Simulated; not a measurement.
**AlF2 (doublet): B2PLYP, RPA-PBE over a scan of the angle F2–Al1–F3, cc-pVDZ**

How well do these functionals follow the top wave-function level for AlF2 (doublet) over a scan of the angle F2–Al1–F3?

The runs use an electronic-structure code, Gaussian basis; cc-pVDZ, all electrons in the functionals, frozen cores in the correlation of double hybrids and RPA.

To be run: B2PLYP, RPA-PBE, at 68.2°; 84.2°; 107.5°; 118.4°; 119.7°; 138.4°; 157.0°; 180.0°.

32 further runs of the same task are left out: 16 for a known fault of the program, 2 for a mislabelled method, 13 that didn't finish, 1 set aside as unsound or not needed.

### Step 1. The system

The geometry derives from a PBE0/def2-TZVP stationary point (not a proven minimum). One angle is set to the value named; bond lengths are kept.

3 atoms, charge 0, spin multiplicity 2.

Atoms are counted from 1 here; the program's logs count them from 0.

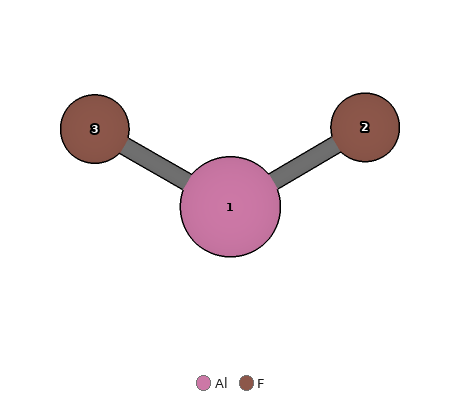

The geometry (aluminium pink, fluorine brown); atoms are numbered from 1 in the order of the file.

Coordinates:

| atom | x (Å) | y (Å) | z (Å) |
| --- | --- | --- | --- |
| Al1 | 0.0000 | -0.4838 | 0.0000 |
| F2 | 0.0000 | 0.3436 | -1.4235 |
| F3 | 0.0000 | 0.3436 | 1.4235 |

No dispersion term is added.

The geometry shown and the zero of energy belong to the point 119.7°. The yardstick, UCCSDT(Q), and other wave-function levels (R restricted, U unrestricted, valence and pair active spaces) come from earlier runs.

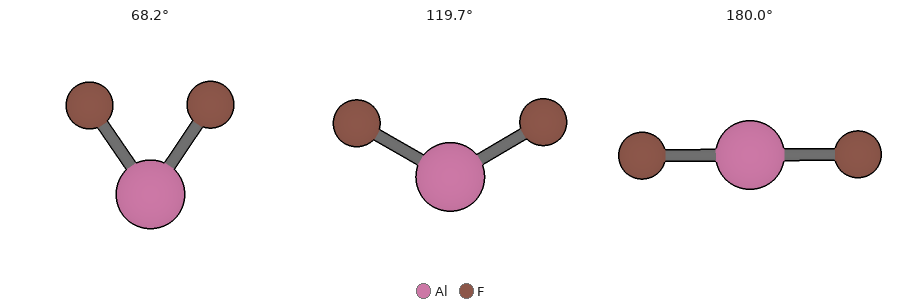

Three points of the scan; sticks are drawn by distance.

### Step 2. B2PLYP, 68.2°

in.yaml

```yaml
crystal:
  periodic: [false, false, false]
  atoms:
    - {symbol: Al, position_ang: [0.000000, -0.797274, 0.000000]}
    - {symbol: F, position_ang: [0.000000, 0.566144, -0.923104]}
    - {symbol: F, position_ang: [0.000000, 0.566144, 0.923104]}
basis:
  gaussian: {orbitals: cc-pVDZ}
magnetization: {spin_polarized: true, initial_magnetization: 1}
hamiltonian: {xc: {name: B2PLYP}}
correlation: {electrons: outside_noble_gas}
```

Run with:

```sh
> dft run in.yaml --threads 1 --pin off --events-out ev --progress --plain --max-ram 2393MiB
```

Standard output:

```text
Functional definition: B2PLYP
  name "B2PLYP"
  cite "Grimme, J. Chem. Phys. 124, 034108 (2006) doi:10.1063/1.2148954"
  cite "Becke, Phys. Rev. A 38, 3098 (1988) doi:10.1103/PhysRevA.38.3098"
  cite "Lee, Yang & Parr, Phys. Rev. B 37, 785 (1988) doi:10.1103/PhysRevB.37.785"
  parameter a = 0.53
  parameter c = 0.27
  exchange = (1 - a)*b88_x + a*exact_x
  correlation = (1 - c)*lyp_c + c*(mp2_os + mp2_ss)
440 factors; integrals over basis functions are off by at most 4.3e-4 eV
mean field evaluation 1: about -12014.7891 eV, gradient 3.6e1 eV
mean field evaluation 2: about -12014.8367 eV, gradient 3.6e1 eV
mean field evaluation 4: about -12019.3224 eV, gradient 7.6e0 eV
mean field evaluation 8: about -12019.6897 eV, gradient 7.1e-2 eV
mean field evaluation 16: about -12019.6897 eV, gradient 1.1e-4 eV
mean field evaluation 32: about -12019.5479 eV, gradient 2.2e0 eV
mean field -12019.68970830 eV, -441.7154495418 hartree, gradient 2.7e-6 eV, S^2 0.751459; 3 other end points of the search recorded, 0 dependent functions left out
7 core orbitals not correlated: weight in the atoms' cores, before any rotation towards them, 1.000 or more for the frozen orbitals, at most 0.000 for the correlated occupied ones
reference -12019.68982745 eV, -441.7154539203 hartree; 9, 8 occupied and 30, 31 virtual orbitals, 440 factors
second order -13.76065854 eV of doubles, -0.00000000 eV of singles
Total energy: -12023.40520525 eV, -441.8519915363 hartree
```

Wall time 6 s (1 thread of Arm Neoverse N1, shared host).

From the report: ⟨S²⟩ of the determinant 0.751 (pure doublet: 0.75).

### Step 3. B2PLYP, 84.2°

in.yaml

```yaml
crystal:
  periodic: [false, false, false]
  atoms:
    - {symbol: Al, position_ang: [0.000000, -0.714390, 0.000000]}
    - {symbol: F, position_ang: [0.000000, 0.507289, -1.103871]}
    - {symbol: F, position_ang: [0.000000, 0.507289, 1.103871]}
basis:
  gaussian: {orbitals: cc-pVDZ}
magnetization: {spin_polarized: true, initial_magnetization: 1}
hamiltonian: {xc: {name: B2PLYP}}
correlation: {electrons: outside_noble_gas}
```

Same command.

Standard output (excerpt; [...] marks lines left out):

```text
Functional definition: B2PLYP
  name "B2PLYP"
  cite "Grimme, J. Chem. Phys. 124, 034108 (2006) doi:10.1063/1.2148954"
  cite "Becke, Phys. Rev. A 38, 3098 (1988) doi:10.1103/PhysRevA.38.3098"
  cite "Lee, Yang & Parr, Phys. Rev. B 37, 785 (1988) doi:10.1103/PhysRevB.37.785"
[...]
441 factors; integrals over basis functions are off by at most 4.0e-4 eV
[...]
mean field -12021.67283355 eV, -441.7883280505 hartree, gradient 2.3e-6 eV, S^2 0.751318; 0 other end points of the search recorded, 0 dependent functions left out
7 core orbitals not correlated: weight in the atoms' cores, before any rotation towards them, 1.000 or more for the frozen orbitals, at most 0.000 for the correlated occupied ones
reference -12021.67295240 eV, -441.7883324182 hartree; 9, 8 occupied and 30, 31 virtual orbitals, 441 factors
second order -13.66058677 eV of doubles, -0.00000000 eV of singles
Total energy: -12025.36131083 eV, -441.9238770904 hartree
```

Run time: 2.7 s. Hardware: 1 thread of Arm Neoverse N1, shared host.

From the report: ⟨S²⟩ of the determinant 0.751 (pure doublet: 0.75).

### Step 4. B2PLYP, 107.5°

in.yaml

```yaml
crystal:
  periodic: [false, false, false]
  atoms:
    - {symbol: Al, position_ang: [0.000000, -0.569325, 0.000000]}
    - {symbol: F, position_ang: [0.000000, 0.404278, -1.327828]}
    - {symbol: F, position_ang: [0.000000, 0.404278, 1.327828]}
basis:
  gaussian: {orbitals: cc-pVDZ}
magnetization: {spin_polarized: true, initial_magnetization: 1}
hamiltonian: {xc: {name: B2PLYP}}
correlation: {electrons: outside_noble_gas}
```

Same command.

Standard output (excerpt; [...] marks lines left out):

```text
Functional definition: B2PLYP
  name "B2PLYP"
  cite "Grimme, J. Chem. Phys. 124, 034108 (2006) doi:10.1063/1.2148954"
  cite "Becke, Phys. Rev. A 38, 3098 (1988) doi:10.1103/PhysRevA.38.3098"
  cite "Lee, Yang & Parr, Phys. Rev. B 37, 785 (1988) doi:10.1103/PhysRevB.37.785"
[...]
438 factors; integrals over basis functions are off by at most 4.0e-4 eV
[...]
mean field -12022.50289257 eV, -441.8188321569 hartree, gradient 7.5e-6 eV, S^2 0.751232; 0 other end points of the search recorded, 0 dependent functions left out
7 core orbitals not correlated: weight in the atoms' cores, before any rotation towards them, 1.000 or more for the frozen orbitals, at most 0.000 for the correlated occupied ones
reference -12022.50301100 eV, -441.8188365089 hartree; 9, 8 occupied and 30, 31 virtual orbitals, 438 factors
second order -13.67163611 eV of doubles, -0.00000000 eV of singles
Total energy: -12026.19435275 eV, -441.9544908162 hartree
```

Run time: 2.6 s. Hardware: 1 thread of Arm Neoverse N1, shared host.

From the report: ⟨S²⟩ of the determinant 0.751 (pure doublet: 0.75).

### Step 5. B2PLYP, 118.4°

in.yaml

```yaml
crystal:
  periodic: [false, false, false]
  atoms:
    - {symbol: Al, position_ang: [0.000000, -0.493006, 0.000000]}
    - {symbol: F, position_ang: [0.000000, 0.350083, -1.414295]}
    - {symbol: F, position_ang: [0.000000, 0.350083, 1.414295]}
basis:
  gaussian: {orbitals: cc-pVDZ}
magnetization: {spin_polarized: true, initial_magnetization: 1}
hamiltonian: {xc: {name: B2PLYP}}
correlation: {electrons: outside_noble_gas}
```

The command is unchanged.

Standard output (excerpt; [...] marks lines left out):

```text
Functional definition: B2PLYP
  name "B2PLYP"
  cite "Grimme, J. Chem. Phys. 124, 034108 (2006) doi:10.1063/1.2148954"
  cite "Becke, Phys. Rev. A 38, 3098 (1988) doi:10.1103/PhysRevA.38.3098"
  cite "Lee, Yang & Parr, Phys. Rev. B 37, 785 (1988) doi:10.1103/PhysRevB.37.785"
[...]
438 factors; integrals over basis functions are off by at most 4.6e-4 eV
[...]
mean field -12022.57146255 eV, -441.8213520569 hartree, gradient 2.0e-6 eV, S^2 0.751289; 0 other end points of the search recorded, 0 dependent functions left out
7 core orbitals not correlated: weight in the atoms' cores, before any rotation towards them, 1.000 or more for the frozen orbitals, at most 0.000 for the correlated occupied ones
reference -12022.57158094 eV, -441.8213564080 hartree; 9, 8 occupied and 30, 31 virtual orbitals, 438 factors
second order -13.70013685 eV of doubles, -0.00000000 eV of singles
Total energy: -12026.27061789 eV, -441.9572935086 hartree
```

Run time: 2.5 s. Hardware: 1 thread of Arm Neoverse N1, shared host.

From the report: ⟨S²⟩ of the determinant 0.751 (pure doublet: 0.75).

### Step 6. B2PLYP, 119.7°

in.yaml

```yaml
crystal:
  periodic: [false, false, false]
  atoms:
    - {symbol: Al, position_ang: [0.000000, -0.483815, 0.000000]}
    - {symbol: F, position_ang: [0.000000, 0.343557, -1.423547]}
    - {symbol: F, position_ang: [0.000000, 0.343557, 1.423547]}
basis:
  gaussian: {orbitals: cc-pVDZ}
magnetization: {spin_polarized: true, initial_magnetization: 1}
hamiltonian: {xc: {name: B2PLYP}}
correlation: {electrons: outside_noble_gas}
```

Launched as before.

Standard output (excerpt; [...] marks lines left out):

```text
Functional definition: B2PLYP
  name "B2PLYP"
  cite "Grimme, J. Chem. Phys. 124, 034108 (2006) doi:10.1063/1.2148954"
  cite "Becke, Phys. Rev. A 38, 3098 (1988) doi:10.1103/PhysRevA.38.3098"
  cite "Lee, Yang & Parr, Phys. Rev. B 37, 785 (1988) doi:10.1103/PhysRevB.37.785"
[...]
438 factors; integrals over basis functions are off by at most 4.6e-4 eV
[...]
mean field -12022.57096668 eV, -441.8213338344 hartree, gradient 6.9e-6 eV, S^2 0.751300; 0 other end points of the search recorded, 0 dependent functions left out
7 core orbitals not correlated: weight in the atoms' cores, before any rotation towards them, 1.000 or more for the frozen orbitals, at most 0.000 for the correlated occupied ones
reference -12022.57108523 eV, -441.8213381909 hartree; 9, 8 occupied and 30, 31 virtual orbitals, 438 factors
second order -13.70445983 eV of doubles, -0.00000000 eV of singles
Total energy: -12026.27128939 eV, -441.9573181855 hartree
```

It took 2.6 s on 1 thread of Arm Neoverse N1, shared host.

From the report: ⟨S²⟩ of the determinant 0.751 (pure doublet: 0.75).

### Step 7. B2PLYP, 138.4°

in.yaml

```yaml
crystal:
  periodic: [false, false, false]
  atoms:
    - {symbol: Al, position_ang: [0.000000, -0.341905, 0.000000]}
    - {symbol: F, position_ang: [0.000000, 0.242786, -1.539210]}
    - {symbol: F, position_ang: [0.000000, 0.242786, 1.539210]}
basis:
  gaussian: {orbitals: cc-pVDZ}
magnetization: {spin_polarized: true, initial_magnetization: 1}
hamiltonian: {xc: {name: B2PLYP}}
correlation: {electrons: outside_noble_gas}
```

Launched as before.

Standard output (excerpt; [...] marks lines left out):

```text
Functional definition: B2PLYP
  name "B2PLYP"
  cite "Grimme, J. Chem. Phys. 124, 034108 (2006) doi:10.1063/1.2148954"
  cite "Becke, Phys. Rev. A 38, 3098 (1988) doi:10.1103/PhysRevA.38.3098"
  cite "Lee, Yang & Parr, Phys. Rev. B 37, 785 (1988) doi:10.1103/PhysRevB.37.785"
[...]
438 factors; integrals over basis functions are off by at most 5.3e-4 eV
[...]
mean field -12022.40872623 eV, -441.8153716078 hartree, gradient 8.0e-6 eV, S^2 0.751586; 0 other end points of the search recorded, 0 dependent functions left out
7 core orbitals not correlated: weight in the atoms' cores, before any rotation towards them, 1.000 or more for the frozen orbitals, at most 0.000 for the correlated occupied ones
reference -12022.40884924 eV, -441.8153761280 hartree; 9, 8 occupied and 30, 31 virtual orbitals, 438 factors
second order -13.79412573 eV of doubles, -0.00000000 eV of singles
Total energy: -12026.13326318 eV, -441.9522458161 hartree
```

Run time: 2.6 s. Hardware: 1 thread of Arm Neoverse N1, shared host.

From the report: ⟨S²⟩ of the determinant 0.752 (pure doublet: 0.75).

From 119.7°: +3.2 kcal/mol.

### Step 8. B2PLYP, 157.0°

in.yaml

```yaml
crystal:
  periodic: [false, false, false]
  atoms:
    - {symbol: Al, position_ang: [0.000000, -0.191956, 0.000000]}
    - {symbol: F, position_ang: [0.000000, 0.136308, -1.613466]}
    - {symbol: F, position_ang: [0.000000, 0.136308, 1.613466]}
basis:
  gaussian: {orbitals: cc-pVDZ}
magnetization: {spin_polarized: true, initial_magnetization: 1}
hamiltonian: {xc: {name: B2PLYP}}
correlation: {electrons: outside_noble_gas}
```

Launched as before.

Standard output (excerpt; [...] marks lines left out):

```text
Functional definition: B2PLYP
  name "B2PLYP"
  cite "Grimme, J. Chem. Phys. 124, 034108 (2006) doi:10.1063/1.2148954"
  cite "Becke, Phys. Rev. A 38, 3098 (1988) doi:10.1103/PhysRevA.38.3098"
  cite "Lee, Yang & Parr, Phys. Rev. B 37, 785 (1988) doi:10.1103/PhysRevB.37.785"
[...]
436 factors; integrals over basis functions are off by at most 6.3e-4 eV
[...]
mean field -12022.06150954 eV, -441.8026116298 hartree, gradient 2.7e-6 eV, S^2 0.752162; 0 other end points of the search recorded, 0 dependent functions left out
7 core orbitals not correlated: weight in the atoms' cores, before any rotation towards them, 1.000 or more for the frozen orbitals, at most 0.000 for the correlated occupied ones
reference -12022.06163615 eV, -441.8026162823 hartree; 9, 8 occupied and 30, 31 virtual orbitals, 436 factors
second order -13.92857301 eV of doubles, -0.00000000 eV of singles
Total energy: -12025.82235086 eV, -441.9408199988 hartree
```

Wall time 2.5 s (1 thread of Arm Neoverse N1, shared host).

From the report: ⟨S²⟩ of the determinant 0.752 (pure doublet: 0.75).

From 119.7°: +10.4 kcal/mol.

### Step 9. B2PLYP, 180.0°

in.yaml

```yaml
crystal:
  periodic: [false, false, false]
  atoms:
    - {symbol: Al, position_ang: [0.000000, 0.000000, 0.000000]}
    - {symbol: F, position_ang: [0.000000, 0.000000, -1.646521]}
    - {symbol: F, position_ang: [0.000000, 0.000000, 1.646521]}
basis:
  gaussian: {orbitals: cc-pVDZ}
magnetization: {spin_polarized: true, initial_magnetization: 1}
hamiltonian: {xc: {name: B2PLYP}}
correlation: {electrons: outside_noble_gas}
```

Launched as before.

Standard output (excerpt; [...] marks lines left out):

```text
Functional definition: B2PLYP
  name "B2PLYP"
  cite "Grimme, J. Chem. Phys. 124, 034108 (2006) doi:10.1063/1.2148954"
  cite "Becke, Phys. Rev. A 38, 3098 (1988) doi:10.1103/PhysRevA.38.3098"
  cite "Lee, Yang & Parr, Phys. Rev. B 37, 785 (1988) doi:10.1103/PhysRevB.37.785"
[...]
440 factors; integrals over basis functions are off by at most 7.6e-4 eV
[...]
mean field -12021.76427209 eV, -441.7916883547 hartree, gradient 1.7e-6 eV, S^2 0.752873; 0 other end points of the search recorded, 0 dependent functions left out
7 core orbitals not correlated: weight in the atoms' cores, before any rotation towards them, 1.000 or more for the frozen orbitals, at most 0.000 for the correlated occupied ones
reference -12021.76440033 eV, -441.7916930676 hartree; 9, 8 occupied and 30, 31 virtual orbitals, 440 factors
second order -14.06425218 eV of doubles, -0.00000000 eV of singles
Total energy: -12025.56174842 eV, -441.9312430359 hartree
```

Wall time 2.4 s (1 thread of Arm Neoverse N1, shared host).

From the report: ⟨S²⟩ of the determinant 0.753 (pure doublet: 0.75).

From 119.7°: +16.4 kcal/mol.

(Continued in part 2 of 2.)
